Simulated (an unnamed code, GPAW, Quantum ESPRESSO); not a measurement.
# Trilayer ABC graphene: surface electronic structure, part 2 of 6

How far below the vacuum do the levels of trilayer ABC graphene lie, and where along the normal do they sit?

From the literature, measured:
- Work function, 3 ML region: 4.45 eV (threshold X-PEEM, erfc fit, Schottky corrected; furnace (CCS) grown on 6H-SiC(000-1), 3 ML region; local micron-scale region on SiC; graphene electron-doped by interface charge transfer; Schottky-corrected threshold). “Microscopic correlation between chemical and electronic states in epitaxial graphene on SiC(000-1)”, 2011, arxiv:1104.1359.

unnamed code, Quantum ESPRESSO 7.5 and GPAW 26.7.0; DFT, LDA, plane-wave PAW, default files, scalar-relativistic (the session's first sound run).

So far, work function, upper face (eV): step 3 (relaxation) 4.60.

**4. Layer-resolved bands, DOS and potential**

The main run: bands along the zone's path, each state's share in the top and middle regions, the DOS and the planar potential.

input.yaml

```yaml
crystal:
  lattice:
    - [2.4560574227, -3.0e-10, 0.0]
    - [-1.2280287111, 2.1270081214, 0.0]
    - [0.0, 0.0, 21.7475750828]
  atoms:
    - { symbol: C, position: [0.0, 0.0, 0.6416038101] }
    - { symbol: C, position: [0.3333333333, 0.6666666667, 0.6415388978] }
    - { symbol: C, position: [0.3333333333, 0.6666666667, 0.5000707731] }
    - { symbol: C, position: [0.6666666667, 0.3333333333, 0.4999292269] }
    - { symbol: C, position: [0.6666666667, 0.3333333333, 0.3584611022] }
    - { symbol: C, position: [0.0, 0.0, 0.3583961899] }
kpoints:
  mp_grid: { grid: [18, 18, 1] }
scf:
  occupations: { method: fermi_dirac, width: 0.05 }
  n_extra_bands: 8
hamiltonian:
  xc: lda
  pseudopotentials: { kind: paw }
output:
  forces: true
  write_potential: true
  volumetric_format: []
  efg: { contact_densities: true }
  dos:
    projected: true
    de: 0.05
    e_range: [-30, 12]
    method: { smearing: { sigma: 0.15, scheme: gaussian } }
  eigenstates:
    kpoints:
      - [0.33333333, 0.33333333, 0.0]
      - [0.31666667, 0.31666667, 0.0]
      - [0.3, 0.3, 0.0]
      - [0.28333333, 0.28333333, 0.0]
      - [0.26666667, 0.26666667, 0.0]
      - [0.25, 0.25, 0.0]
      # [... 40 more points ...]
      - [0.36666667, 0.26666667, 0.0]
      - [0.35, 0.3, 0.0]
    e_range: [-8.0, 4.0]
    unfold:
      supercell_matrix: [[1, 0, 0], [0, 1, 0], [0, 0, 1]]
      layers:
        axis: 3
        edges: [0.174467, 0.429195, 0.429295, 0.570704, 0.570804, 0.825532]
```

The run is started by

```bash
> dft run input.yaml --threads 4 --pin off --max-ram 12288MiB --backend cpu --events-out ev --progress --plain --runs-dir out
```

Numbers of over 12 decimals in the logs are rounded to 6 here.

What it wrote:

```text
[...]
Crystal: 6 atoms, lattice volume = 113.611 Å³
Basis set: ecut = 420 eV, 2155 PW (Γ)
Bands: 20, of which v1, the nominal top of the filled ones, is band 12 counted from 1 (11 counted from 0)
Symmetry: 12 space group operations
[...]
k-points: 37 of 324
[...]
SCF iter   1: F=—  HF=-1457.818142 eV  |F-HF|=—  |Δ(HF+E_count)|=         —  Δρ=4.27e-3  dr2=1.32e-2  ethr=1.77e-3  ⟨swp⟩=6.9  Hψ=4426  notcnv=0  defer=7
[...]
SCF iter   7: F=-1457.818571 eV  HF=-1457.818571 eV  |F-HF|=9.55e-10  |Δ(HF+E_count)|=   1.53e-7  Δρ=3.56e-6  dr2=6.89e-9  ethr=4.17e-10  ⟨swp⟩=18.6  Hψ=6397  notcnv=0
SCF 1 converged in 7 iterations: F = -1457.818571 eV  dr2 = 6.89e-9
[...]
SCF converged after 7 iterations
Free energy (F): -1457.818571 eV
[...]
Internal energy: -1457.817745 eV  (E = F + TS)
E sigma→0 (E₀):  -1457.818158 eV
Entropy (-TS):   -0.000826 eV (-0.138 meV/atom)
Fermi energy:    0.667930 eV
[...]
--- Forces (eV/Å), atoms counted from 1 ---
  atom   1  C      0.00000000    -0.00000000     0.06086950
  atom   2  C      0.00000000     0.00000000     0.06323132
  atom   3  C      0.00000000    -0.00000000    -0.00556689
  atom   4  C     -0.00000000     0.00000000     0.00556689
  atom   5  C      0.00000000    -0.00000000    -0.06323132
  atom   6  C     -0.00000000     0.00000000    -0.06086950
  max |Σ_I F_I| component: 6.66e-16 eV/Å
[...]
atom   1  C  V_zz =    +2.405740   η = 0.0000   by run symmetry: allowed
            electrostatic potential = -406.745909 V   contact ρ = 850.504387 e/Å³
  atom   2  C  V_zz =    +2.622011   η = 0.0000   by run symmetry: allowed
            electrostatic potential = -406.701973 V   contact ρ = 850.572838 e/Å³
  atom   3  C  V_zz =    +2.497321   η = 0.0000   by run symmetry: allowed
            electrostatic potential = -406.720659 V   contact ρ = 850.546603 e/Å³
  atom   4  C  V_zz =    +2.497321   η = 0.0000   by run symmetry: allowed
            electrostatic potential = -406.720659 V   contact ρ = 850.546603 e/Å³
  atom   5  C  V_zz =    +2.622011   η = 0.0000   by run symmetry: allowed
            electrostatic potential = -406.701973 V   contact ρ = 850.572838 e/Å³
  atom   6  C  V_zz =    +2.405740   η = 0.0000   by run symmetry: allowed
            electrostatic potential = -406.745909 V   contact ρ = 850.504387 e/Å³
--- Band table (eV; the first three rows and the last of 37) ---
  k-point 0: bands = [... 8 lower, -2.3107, -2.3107, -2.2993, -2.2993, 4.3847, 4.6299, 5.5592, 6.7628, ... 4 higher]
  k-point 1: bands = [... 8 lower, -2.5854, -2.4935, -2.4691, -2.4536, 4.4826, 4.7286, 5.6596, 6.8619, ... 4 higher]
  k-point 2: bands = [... 8 lower, -3.3782, -2.9215, -2.8903, -2.8680, 4.7762, 5.0247, 5.9606, 7.1593, ... 4 higher]
  k-point 36: bands = [... 8 lower, -9.9683, 0.1066, 0.1066, 0.6440, 0.6917, 1.2144, 1.2144, 11.0361, ... 4 higher]
```

Elapsed: 3.1 s, on 4 threads of Arm Neoverse V1, shared host; peak memory 0.42 GiB; 11 s of CPU time.

Numbers from this step:

```yaml
free_energy: -1457.8186 eV
energy_at_zero_smearing: -1457.8182 eV
fermi_energy: 0.6679 eV
zero_of_energy: Fermi level
share_of_occupied_states_in_no_projected_shell: 0.0047 of the occupied states in the window
dos_at_the_fermi_level: 0.0838 states/eV/cell
```

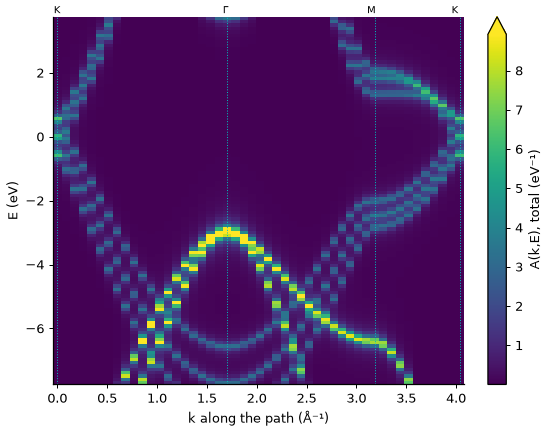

A(k,E), total over k along the path and E. Zero: Fermi level.

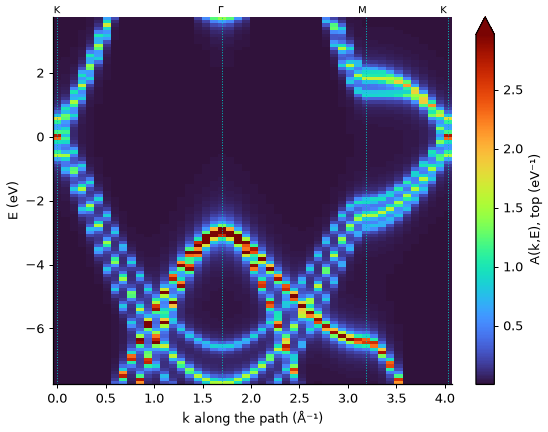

A(k,E), top over k along the path and E. Zero: Fermi level.

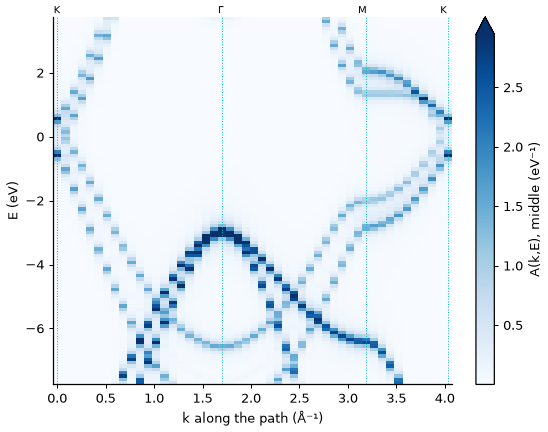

A(k,E), middle over k along the path and E. Zero: Fermi level.

Peaks of A(k,E) at the labelled points: for each region the eleven nearest the zero at most, each over 6 % of that point's highest, and the highest may be left out; weight and spread sum the levels within three half widths or 0.3 eV, so near peaks share levels. Peaks of the spectral function:

```tsv
point	weight on	E (eV)	A (1/eV)	weight near the peak	rms spread of levels (eV)
K	total	-0.56	6.614	2	0
K	total	0	6.425	2	0.024
K	total	0.54	6.604	2	0
K	top	-0.56	1.643	0.481	0
K	top	0	3.062	0.983	0.024
K	top	0.54	1.814	0.536	0
K	middle	-0.56	3.328	1.037	0
K	middle	0	0.3	0.034	0.024
K	middle	0.54	2.975	0.929	0
Γ	total	-6.58	3.203	1	0
Γ	total	-2.98	18.78	6	0.013
Γ	top	-6.58	0.848	0.262	0
Γ	top	-2.98	6.294	2	0.011
Γ	middle	-6.58	1.508	0.475	0
Γ	middle	-2.98	6.188	2	0.015
M	total	-6.4	8.531	3	0.036
M	total	-2.84	3.452	1	0
M	total	-2.46	3.542	1	0
M	total	-2	3.356	1	0
M	total	1.34	3.371	1	0
M	total	1.84	3.772	2	0.122
M	total	2.06	3.703	2	0.122
M	top	-6.4	2.935	1	0.031
M	top	-2.84	0.814	0.218	0
M	top	-2.46	1.613	0.479	0
M	top	-2.02	1.038	0.302	0
M	top	1.34	1.036	0.302	0
M	top	1.84	1.651	0.699	0.113
M	top	2.06	0.956	0.699	0.113
M	middle	-6.42	2.689	1	0.043
M	middle	-2.84	1.823	0.563	0
M	middle	-2	1.283	0.395	0
M	middle	1.34	1.298	0.396	0
M	middle	2.08	1.804	0.602	0.065
```

The DOS has structure finer than the step of the table below, so its rows give means over 2 eV, whole bins alone (the curve runs from -21.4 to 7.62 eV). Peaks (eV: height): total -8.8: 2.13, -8.1: 2.77, -7.2: 2.70, -6.6: 3.45, -5.4: 2.58, -4.7: 2.84, -3.5: 2.22; C 2p -8.1: 2.41, -7.2: 2.50, -6.6: 3.25, -5.4: 2.51, -4.7: 2.75, -4.1: 2.09, -3.5: 2.21; C 2s -19.0: 0.787, -16.6: 0.661, -15.8: 0.670, -14.9: 0.680, -14.0: 0.856, -13.2: 0.451, -12.4: 0.432.

Table of DOS by E, zero at the Fermi level; means over each step; values in states/eV/cell:

```tsv
E (eV)	total	C 2p	C 2s
-20	0.170	0.0146	0.153
-18	0.932	0.254	0.664
-16	0.968	0.415	0.540
-14	0.962	0.466	0.486
-12	1.03	0.692	0.329
-10	1.05	0.817	0.228
-8	1.68	1.48	0.180
-6	2.41	2.30	0.0859
-4	1.73	1.71	0.0200
-2	0.971	0.967	3.3e-4
0	0.182	0.180	1.1e-5
2	1.03	0.992	1.5e-4
4	0.916	0.619	5.5e-4
6	1.37	0.483	0.00175
```

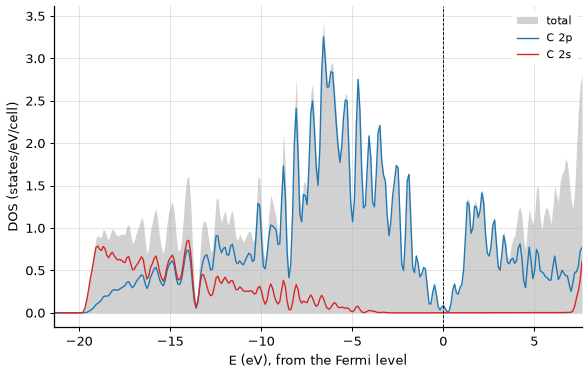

DOS against E.

Simulated valence spectra by photon energy, shown to 13 eV, since a deeper line would dwarf them at some energies; the 100 % can be that line's tail at the edge; this run's widths, added to any smearing of the DOS itself: Gaussian 0.45 eV, Lorentzian 0.2 eV. Table of intensity by binding energy, zero at the Fermi level; values in % of the maximum within 13 eV:

```tsv
binding energy (eV)	21.2 eV	60 eV	100 eV	1486.7 eV	9251.7 eV
-1	0.714	0.745	0.751	0.317	0.262
0	3.07	3.04	2.93	0.597	0.346
1	15.9	15.4	14.6	1.93	0.599
2	39.2	37.7	35.8	4.36	1.09
3	50.8	48.9	46.5	6.22	2.00
4	62.4	60.6	58.4	11.6	6.48
5	67.8	66.7	65.3	18.0	12.6
6	91.9	91.5	90.9	31.5	24.4
7	78.7	81.2	83.6	43.5	37.8
8	59.9	65.0	71.2	56.3	52.6
9	42.3	48.9	56.4	57.7	55.6
10	34.9	43.4	52.4	63.8	62.5
11	19.9	37.2	48.8	74.7	74.4
12	-	45.2	61.1	99.7	99.7
```

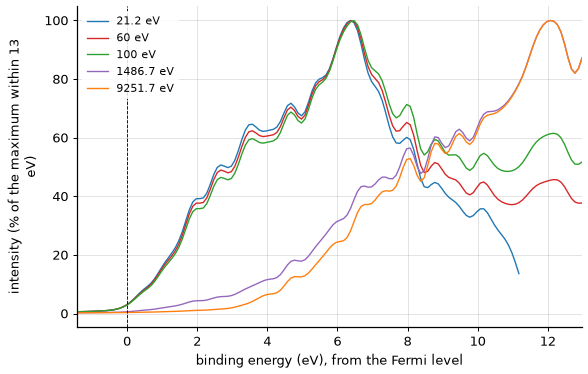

Intensity, plotted against binding energy.

Maxima picked by a test of local sharpness, so broad peaks and shoulders can be missing; peaks within 0.45 eV of a curve's cut are left out. Valence peaks, by row, the first 40 of 56 rows:

```tsv
photon energy (eV)	binding energy (eV)	height (% of the maximum within 13 eV)	main shell	its share (%)
21.2	10.1	35.89	C 2p	93.27
21.2	8.8	44.78	C 2p	95.09
21.2	8	60.2	C 2p	96.68
21.2	6.4	100	C 2p	98.94
21.2	4.65	71.81	C 2p	99.42
21.2	3.55	64.72	C 2p	99.83
21.2	2.7	50.69	C 2p	99.95
60	17.4	41.96	C 2s	71.85
60	16.65	42.7	C 2s	67.04
60	15.85	44.05	C 2s	63.2
60	14.95	46.55	C 2s	60.45
60	14.1	50.56	C 2s	60.73
60	12.2	45.73	C 2p	59.57
60	10.15	44.97	C 2p	72.61
60	8.8	51.61	C 2p	79.1
60	8	65.31	C 2p	85.07
60	6.4	100	C 2p	94.83
60	4.65	70.47	C 2p	97.09
60	3.55	62.43	C 2p	99.05
60	2.7	48.97	C 2p	99.65
100	18.6	72.98	C 2s	91.35
100	16.65	68.53	C 2s	80.56
100	15.85	69.03	C 2s	77.76
100	14.95	71.71	C 2s	75.69
100	14.1	78.02	C 2s	75.91
100	13.05	52.06	C 2s	62.22
100	12.15	61.49	C 2s	58.21
100	10.15	54.68	C 2p	56.56
100	8.8	59.53	C 2p	65.05
100	8	71.53	C 2p	73.71
100	6.45	100	C 2p	89.44
100	4.65	68.75	C 2p	94.25
100	3.55	59.73	C 2p	98.08
100	2.7	46.46	C 2p	99.29
1487	18.7	182.4	C 2s	99.66
1487	16.7	151.2	C 2s	99.07
1487	15.85	147.1	C 2s	98.89
1487	14.95	149	C 2s	98.76
1487	14.1	162.5	C 2s	98.77
1487	13.15	91.73	C 2s	97.88
```

From the Fermi level. Planar mean, electrostatic potential against z:

```tsv
z (Å)	planar mean, electrostatic potential (eV)
0	4.60
2	4.60
4	4.60
6	4.44
8	-24.0
10	0.790
12	2.91
14	-27.7
16	4.54
18	4.60
20	4.60
```

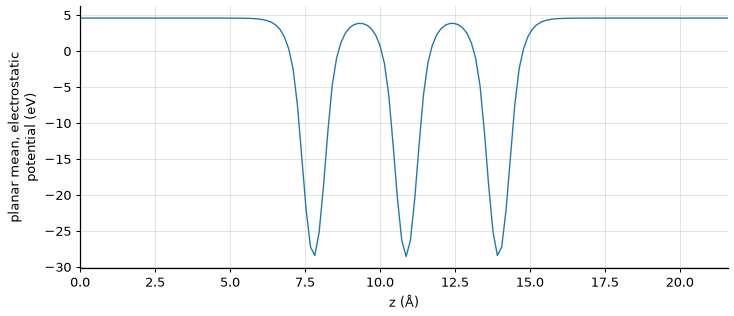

Planar mean, electrostatic potential against z.

The intensity has structure finer than the step of the table below, so its rows give means over 2 eV, whole bins alone (the curve runs from -21.4 to 1.43 eV). Peaks (eV: height): C K -8.8: 44.9, -8.1: 62.8, -6.5: 99.9, -4.7: 75.3; C K, E along x -8.8: 62.3, -8.1: 80.1, -6.6: 114, -4.7: 69.3; C K, E along y -8.8: 62.3, -8.1: 80.1, -6.6: 114, -4.7: 69.3; C K, E along z -4.5: 109, -3.5: 126, -2.6: 154, -1.9: 124.

Shapes are the site's partial DOS without matrix elements, which overweights lines from ligand s bands. Intensity against emission energy less the core level's binding energy, zero at the Fermi level; means over each step; values in % of the unpolarised maximum:

```tsv
emission energy less the core level's binding energy (eV)	C K	C K, E along x	C K, E along y	C K, E along z
-20	0.742	1.04	1.04	0.144
-18	9.13	13.5	13.5	0.298
-16	15.0	22.4	22.4	0.154
-14	16.8	25.1	25.1	0.149
-12	24.9	37.2	37.2	0.217
-10	29.9	44.5	44.5	0.675
-8	52.5	62.8	62.8	32.0
-6	82.1	83.8	83.8	78.7
-4	60.9	43.0	43.0	96.5
-2	34.7	2.28	2.28	99.5
0	4.04	0.211	0.211	11.6
```

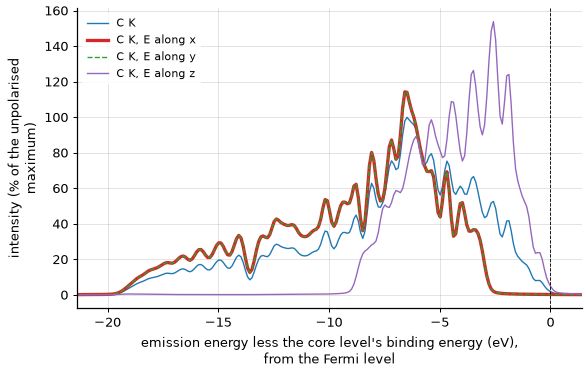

Intensity, plotted against emission energy less the core level's binding energy.

Broadened DOS, unweighted empty DOS against E, zero at the Fermi level; read off at these points:

```tsv
E (eV)	broadened DOS, unweighted empty DOS (states/eV/cell)
-0.50	7.9e-4
0.00	0.0282
0.50	0.181
1.00	0.496
1.50	1.12
2.00	1.24
2.50	0.924
3.00	0.791
3.50	0.764
4.00	0.997
4.50	1.02
5.00	1.20
5.50	1.18
6.00	1.26
6.50	1.57
6.68	1.63
7.00	1.57
```

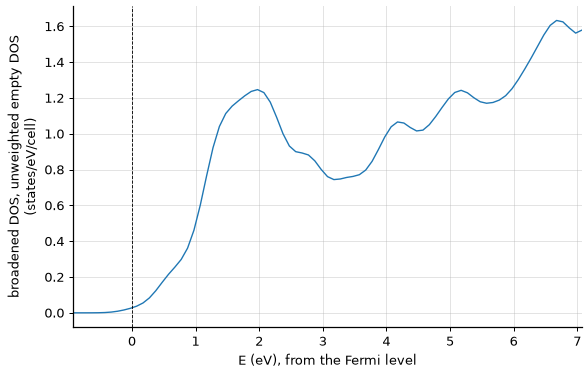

Broadened DOS, unweighted empty DOS against E.

Recipe: projected DOS times atomic cross section and asymmetry factor (linear light, 0° from the polarisation), occupied states only, Fermi edge at 77 K, a Lorentzian width of 0.2 eV growing by 0 eV per eV of binding energy, and a resolution of 0.45 eV. Each atom is damped by exp[−depth/(λ cos θ)], θ = 45° from the normal, λ from the universal curve. Curves are cut 10 eV under the photon energy, above any shell that the free atom's threshold puts out of reach, or at the lower edge of the window: 11.2 eV at 21.2 eV, 21.4 eV at 60 eV, 21.4 eV at 100 eV, 21.4 eV at 1486.7 eV and 21.4 eV at 9251.7 eV. Matrix elements of the solid and inelastic losses aren't modelled, nor non-dipole terms, which matter above 3 keV.

How the area divides among the shells (%):

```tsv
shell	21.2 eV	60 eV	100 eV	1486.7 eV	9251.7 eV
C 2s	2.0	28.7	45.1	95.4	99.4
C 2p	98.0	71.3	54.9	4.6	0.6
```

Regions along c: top from 12.4 to 18.0 Å, middle from 9.3 to 12.4 Å.

States with weight above 0.08 nearest the zero at K of the zone, within the window kept, -8.0 to 4.0 eV (levels that the program groups as degenerate share a row):

```tsv
E (eV)	weight, total	weight, top	weight, middle
-0.56	2.00	0.48	1.04
-0.02	1.00	0.49	0.02
0.02	1.00	0.49	0.01
0.55	2.00	0.54	0.93
```

States with weight above 0.08 nearest the zero at Γ of the zone, within the window kept, -8.0 to 4.0 eV (levels that the program groups as degenerate share a row):

```tsv
E (eV)	weight, total	weight, top	weight, middle
-7.71	1.00	0.49	0.02
-6.57	1.00	0.26	0.47
-3.00	2.00	0.36	1.27
-2.98	2.00	1.00	0.00
-2.97	2.00	0.64	0.73
3.72	1.00	0.40	0.06
3.96	1.00	0.42	0.01
```

States with weight above 0.08 nearest the zero at M of the zone, within the window kept, -8.0 to 4.0 eV (levels that the program groups as degenerate share a row):

```tsv
E (eV)	weight, total	weight, top	weight, middle
-6.45	1.00	0.22	0.56
-6.40	1.00	0.50	0.00
-6.36	1.00	0.28	0.44
-2.84	1.00	0.22	0.56
-2.46	1.00	0.48	0.04
-2.01	1.00	0.30	0.40
1.34	1.00	0.30	0.40
1.83	1.00	0.48	0.05
2.07	1.00	0.22	0.56
```

The largest force component on a free atom is 0.063 eV/Å. The relaxation held a dispersion term that this run leaves out, so the two needn't agree; the term doesn't enter the levels. At the Fermi level the DOS is 0.08 states/eV a cell, a small value.

(Continued in part 3 of 6.)

[Logs are printed without paths, hosts, clocks, repeated set-up lines and the standing remarks that a program may print on its own settings, such as how far it seeks lower states.]

[Hosts, paths, dates, database ids (printed as entryN), source tags and the programs' standing remarks are cut or masked in the printed files.]

[Maps of the electrostatic potential energy from the unnamed code leave out the sawtooth potential of an applied field or a dipole correction, so their vacuum need not be flat; work functions include it.]
